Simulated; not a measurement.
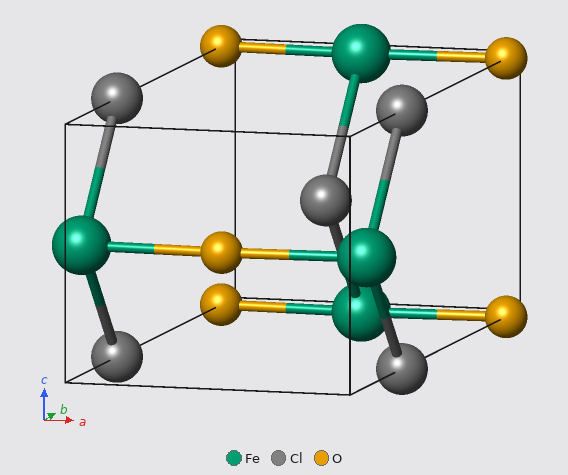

Ball-and-stick drawing of the structure, looking slightly off an axis. One simulation cell is framed, with atoms on its boundary repeated.

```cif
data_structure
_symmetry_space_group_name_H-M 'P 1'
_symmetry_Int_Tables_number 1
_cell_length_a 3.7036
_cell_length_b 7.5554
_cell_length_c 3.2592
_cell_angle_alpha 90.000
_cell_angle_beta 90.000
_cell_angle_gamma 90.000
_cell_volume 91.20
loop_
_atom_site_label
_atom_site_type_symbol
_atom_site_fract_x
_atom_site_fract_y
_atom_site_fract_z
_atom_site_occupancy
Fe1 Fe 0.00000 0.09700 0.50000 1
Fe2 Fe 0.50000 0.90300 0.00000 1
Cl1 Cl 0.00000 0.30500 0.00000 1
Cl2 Cl 0.50000 0.69500 0.50000 1
O1 O 0.00000 0.91700 0.00000 1
O2 O 0.50000 0.08300 0.50000 1
```

The numbers come from DFT, PAW plane waves, r2SCAN+U, using a 500 eV plane-wave basis, Brillouin-zone sampling on a 6×3×6 mesh, cold smearing of 0.05 eV, U_eff = 5.50 eV on Fe d, collinear spins.

What magnetic order and moments does the run give?

In the lowest state found: ferromagnetic (within this cell). Site moments: 2 Fe +3.9 μB. The net spin moment of the whole cell is 10.0 μB, including what lies between the atoms and on sites without an arrow.

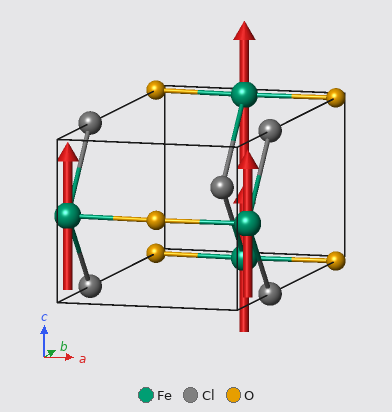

Arrows are the site magnetic moments above 0.25 μB (those induced on non-metal atoms are left out); longer means larger, and red and blue are up and down (without spin-orbit coupling the axis itself is arbitrary).

About the cell: it is a structure as deposited in the Crystallography Open Database, scaled to 96.3 % of the listed volume, and it is unrelaxed. It was the input of a calculation with the program.

At this level of theory the cell isn't at rest (compressed, at 21 GPa), so its distances can differ from those at equilibrium, the more so the softer the solid, and its magnetic state may change on relaxation.

Time and hardware: the run behind this (6 atoms in its input) needed 1.8 min of wall time on one thread (processor not recorded). The program was a development build.
